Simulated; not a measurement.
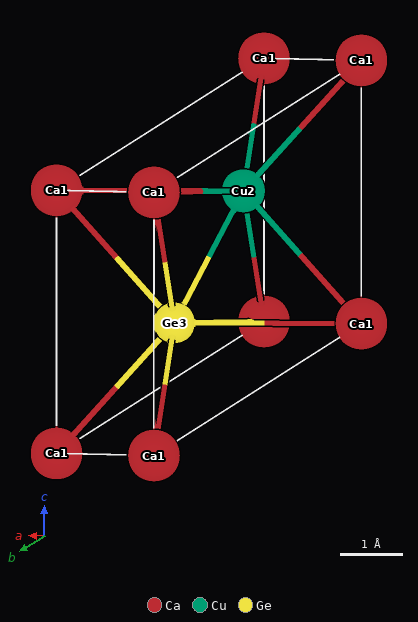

Figure 1. The structure (ball-and-stick view of the reduced cell, seen at an oblique angle; atoms are numbered from 1 in the order of the input).

**CaCuGe: single-point calculation**

- system: CaCuGe (3 atoms in the cell)
- method: DFT PBEsol, scalar-relativistic, plane waves, PAW, no spin polarisation

The structure derives from a Materials Project entry. Figures and captions count atoms from 1; the log counts them from 0 in places.

The input
```yaml
crystal:
  lattice:
    - [3.84048, 0.0, 0.0]
    - [0.0, 2.1265326707, 3.6929836992]
    - [0.0, -2.1265326707, 3.6929836992]
  atoms:
    - { symbol: Ca, position: [0.0, 0.999806, 0.999806] }
    - { symbol: Cu, position: [0.5, 0.333767, 0.333767] }
    - { symbol: Ge, position: [0.5, 0.6663775, 0.6663775] }
basis:
  ecutwfc: 420
  fft_grid_basis: typed
kpoints:
  mp_grid: { grid: [10, 10, 10] }
hamiltonian:
  xc: pbesol
  pseudopotentials: { kind: paw }
scf:
  occupations: { method: gaussian, width: 0.05 }
output:
  forces: true
  stress: true
  eigenvalues: true
  bader: true
  write_density: true
  volumetric_format: npy
```

Machine: 1 thread of Arm Neoverse N1, 98 GiB of memory available, shared host.

Run as:
```bash
dft run input.yaml --threads 1 --pin off --max-ram 2560MiB --backend cpu --events-out ev --progress --plain --runs-dir out
```

Log
```
Engine: dft, aarch64-unknown-linux-gnu
Pseudopotentials: kind: paw
Pseudopotential: Ca, paw, valence charge 10, recommended cutoff 420 eV (normal), Ca.paw
Pseudopotential: Cu, paw, valence charge 19, recommended cutoff 420 eV (normal), Cu.paw
Pseudopotential: Ge, paw, valence charge 14, recommended cutoff 420 eV (normal), Ge.paw
Functional definition: PBEsol
  exchange = pbesol_x
  correlation = pbesol_c
Crystal: 3 atoms, lattice volume = 60.321 Å³
Basis set: ecut = 420 eV, 1187 PW (Γ), exchange–correlation on 54×60×60 points (8 copies of the dense FFT grid, shifted against one another)
Bands: 26, of which v1, the nominal top of the filled ones, is band 22 counted from 1 (21 counted from 0)
Symmetry: 4 space group operations
Space group: Amm2 (ITA 38), of the structure as read, at distance tolerance 3.9e-5 Å
k-points: 186 of 1000 (time reversal used)
Non-local potential: Ca, projectors of the file, l = 0: 3, l = 1: 2, l = 2: 2
Non-local potential: Cu, projectors of the file, l = 0: 3, l = 1: 2, l = 2: 3, l = 3: 1
Non-local potential: Ge, projectors of the file, l = 0: 2, l = 1: 2, l = 2: 3, l = 3: 1
PAW form: soft (Blöchl's): semilocal exchange-correlation on the pseudo side does not see the compensation charge
PAW frozen core: Ca, regenerated for the run's functional, and the local potential with it (the file was generated under x = pbe(κ = 0.804, μ = 0.2195149727645171), c = pbe(β = 0.06672455060314922))
PAW frozen core: Cu, regenerated for the run's functional, and the local potential with it (the file was generated under x = pbe(κ = 0.804, μ = 0.2195149727645171), c = pbe(β = 0.06672455060314922))
PAW frozen core: Ge, regenerated for the run's functional, and the local potential with it (the file was generated under x = pbe(κ = 0.804, μ = 0.2195149727645171), c = pbe(β = 0.06672455060314922))
PAW one-centre angular grid: Ca, 110 points (default); XC on 64 Gauss nodes
PAW one-centre angular grid: Cu, 590 points (default); XC on 64 Gauss nodes
PAW one-centre angular grid: Ge, 590 points (default); XC on 64 Gauss nodes
Initial density: superposition of atomic densities (neutral atoms: chi_scale 0, normalization atom), corrected by the library's trained network
Initial wavefunctions: pseudopotential atomic-orbital guess
Functional: x = pbesol(κ = 0.804, μ = 0.12345679012345678), c = pbesol(β = 0.046)
SCF iter   1: F=—  HF=-12637.396180 eV  |F-HF|=—  |Δ(HF+E_count)|=         —  Δρ=6.30e-3  dr2=1.49e-2  ethr=1.77e-3  ⟨swp⟩=6.6  Hψ=22575  notcnv=0
preconditioner: auto → Kerker (q_TF=auto, 2.579 Å⁻¹)  [metal: Δε(μ)=0.036 eV  Ē_g=15.939 eV  σ=0.050 eV  W_gap=0.36  n_scr=20 (ndim 8)  ℏωp=27.5 eV  f_vac=0.000  D(μ)=1.05/eV (n_scr^D=8)]
SCF iter   2: F=—  HF=-12637.392409 eV  |F-HF|=—  |Δ(HF+E_count)|=   3.77e-3  Δρ=1.83e-3  dr2=2.86e-3  ethr=3.46e-5  ⟨swp⟩=2.8  Hψ=10656  notcnv=0  defer=76
SCF iter   3: F=—  HF=-12637.391971 eV  |F-HF|=—  |Δ(HF+E_count)|=   4.38e-4  Δρ=1.28e-3  dr2=1.50e-3  ethr=6.66e-6  ⟨swp⟩=1.0  Hψ=4763  notcnv=0  defer=76
SCF iter   4: F=—  HF=-12637.391672 eV  |F-HF|=—  |Δ(HF+E_count)|=   2.99e-4  Δρ=5.10e-4  dr2=1.86e-4  ethr=3.49e-6  ⟨swp⟩=2.1  Hψ=7832  notcnv=0  defer=76
SCF iter   5: F=—  HF=-12637.391648 eV  |F-HF|=—  |Δ(HF+E_count)|=   2.41e-5  Δρ=1.57e-4  dr2=2.20e-5  ethr=4.33e-7  ⟨swp⟩=2.0  Hψ=7797  notcnv=0  defer=76
SCF iter   6: F=—  HF=-12637.391622 eV  |F-HF|=—  |Δ(HF+E_count)|=   2.58e-5  Δρ=5.96e-5  dr2=3.13e-6  ethr=5.12e-8  ⟨swp⟩=2.0  Hψ=7808  notcnv=0  defer=76
SCF iter   7: F=—  HF=-12637.391620 eV  |F-HF|=—  |Δ(HF+E_count)|=   1.90e-6  Δρ=3.24e-5  dr2=7.81e-7  ethr=7.29e-9  ⟨swp⟩=2.0  Hψ=7803  notcnv=0  defer=76
SCF iter   8: F=—  HF=-12637.391620 eV  |F-HF|=—  |Δ(HF+E_count)|=   6.94e-8  Δρ=8.54e-6  dr2=6.34e-8  ethr=2.33e-10  ⟨swp⟩=4.5  Hψ=20854  notcnv=0
SCF iter   9: F=-12637.391620 eV  HF=-12637.391620 eV  |F-HF|=6.35e-9  |Δ(HF+E_count)|=   7.05e-9  Δρ=4.87e-6  dr2=1.47e-8  ethr=1.47e-10  ⟨swp⟩=4.0  Hψ=14935  notcnv=0
SCF 1 converged in 9 iterations: F = -12637.391620 eV  dr2 = 1.47e-8
  greatest PAW one-centre occupation: 1.000 electrons in one spin orbital (limit 2), on the Cu atom at site 1 (counted from 0), in its partial waves of l = 0
```

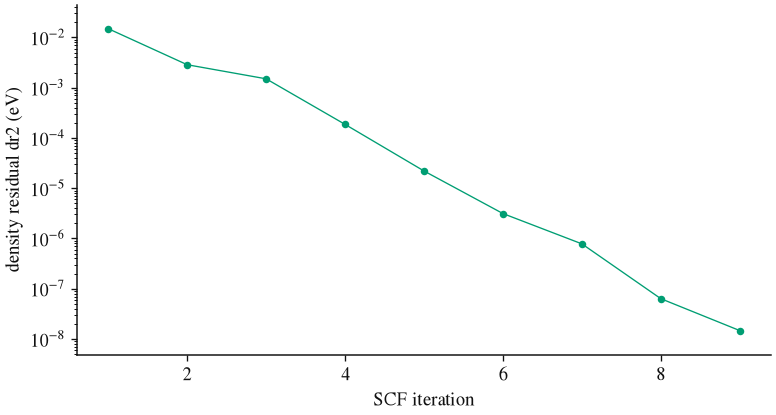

Figure 2. Convergence of the self-consistent field: density residual dr2 against the SCF iteration. The residual falls at every step.

```
SCF converged after 9 iterations
Free energy (F): -12637.391620 eV
Harris-Foulkes:  -12637.391620 eV  (|F-HF|=6.35e-9)
Internal energy: -12637.390287 eV  (E = F + TS)
E sigma→0 (E₀):  -12637.390954 eV
Entropy (-TS):   -0.001333 eV (-0.444 meV/atom)
Fermi energy:    9.937792 eV
--- Per-component energies (eV) ---
  E_band       = -725.456787
  E_kinetic    = 690.123093
  E_local      = -8401.190657  (includes V_loc(G=0)·N_el)
  E_nonlocal   = 875.234983
  E_hartree    = 3643.994912
  E_xc         = -299.882426
  E_vxc        = -350.517935  (∫ρ·V_xc dr)
  E_paw        = -4441.880762  (= ΣΔE_a)
  E_vpaw       = -827.085769  (= ΣTr[D̂ρ^β])
  E_aug_tail   = 0.000572  (compensation charges beyond the density's cutoff)
  E_ewald      = -4705.032936
  E_core_change = 1.242933  (= ΣΔE_core)
  E_smearing   = -0.001333  (= −TS)
  E_closure    = -0.000000  (closes the sum)
  Σ components = -12637.391620   (vs F -12637.391620, Δ=0.00e0)
--- Forces (eV/Å), atoms counted from 1 ---
  atom   1  Ca     0.00000000     0.00000000     0.00021985
  atom   2  Cu     0.00000000     0.00000000    -0.02132823
  atom   3  Ge     0.00000000     0.00000000     0.02110776
  max |Σ_I F_I| component: 6.24e-7 eV/Å
--- Stress (GPa, compression-positive) ---
       -2.183029       0.000000       0.000000
        0.000000      -2.066889       0.000000
        0.000000       0.000000      -2.292272
  P = ⅓ Tr σ = -2.1807 GPa (-21.807 kbar)
--- Band table (eV; the first three rows and the last of 186) ---
  k-point 0: bands = ["-102.5494", "-60.0849", "-60.0839", "-60.0444", "-30.5147", "-14.0056", "-13.9795", "-13.9790", "-13.9309", "-13.9308", "-11.6249", "-11.6248", "-11.5891", "0.2010", "6.3032", "6.3064", "6.6931", "7.0463", "7.0463", "10.1405", "10.1690", "10.7643", "11.3649", "11.8542", "14.3340", "14.3358"]
  k-point 1: bands = ["-102.5494", "-60.0849", "-60.0839", "-60.0444", "-30.5143", "-14.0054", "-13.9798", "-13.9791", "-13.9309", "-13.9305", "-11.6317", "-11.6265", "-11.5880", "0.2946", "6.2311", "6.3391", "6.7057", "7.0327", "7.0423", "9.4214", "10.0606", "10.7552", "11.5765", "12.4148", "14.1118", "14.3189"]
  k-point 2: bands = ["-102.5494", "-60.0849", "-60.0839", "-60.0444", "-30.5134", "-14.0049", "-13.9807", "-13.9793", "-13.9308", "-13.9296", "-11.6496", "-11.6307", "-11.5850", "0.5607", "6.0090", "6.4375", "6.7371", "6.9947", "7.0319", "8.4015", "9.8230", "10.7595", "11.4696", "13.1717", "14.1519", "14.1900"]
  k-point 185: bands = ["-102.5494", "-60.0850", "-60.0838", "-60.0446", "-30.5042", "-13.9950", "-13.9863", "-13.9831", "-13.9325", "-13.9263", "-11.6904", "-11.6713", "-11.6235", "1.9918", "5.9881", "6.3283", "6.8144", "6.9438", "7.0308", "7.4831", "8.5849", "8.7847", "9.8444", "13.2930", "14.5987", "14.8221"]
--- Bader charges: 3 sites ---
  site symbol  charge [e]  shift [e]
     0     Ca      1.3254     0.0000
     1     Cu     -0.4754     0.0030
     2     Ge     -0.8500     0.0030
  estimated error of the sums over rays = 5.5e-4 e
```

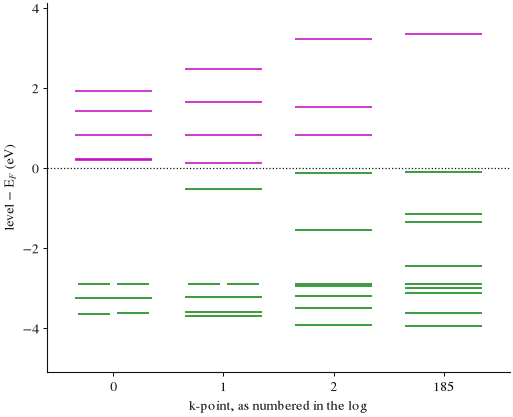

Figure 3. Kohn–Sham levels near the Fermi level (dotted) at the few k-points that the log prints; levels within 0.02 eV of each other stand side by side. The system is metallic on the full mesh.

Results in brief

| quantity | value |
| --- | --- |
| outcome | converged |
| space group (tolerance 0.01 Å) | Amm2 (38) |
| electrons treated | 43 |
| free energy | −12637.3916 eV |
| Fermi energy | 9.938 eV |
| gap on the k-point mesh | none (metallic) |
| pressure | −2.18 GPa |
| largest force (length of the vector) | 0.021 eV/Å |
| wall time | 1.7 min |
| peak memory | 0.53 GiB |
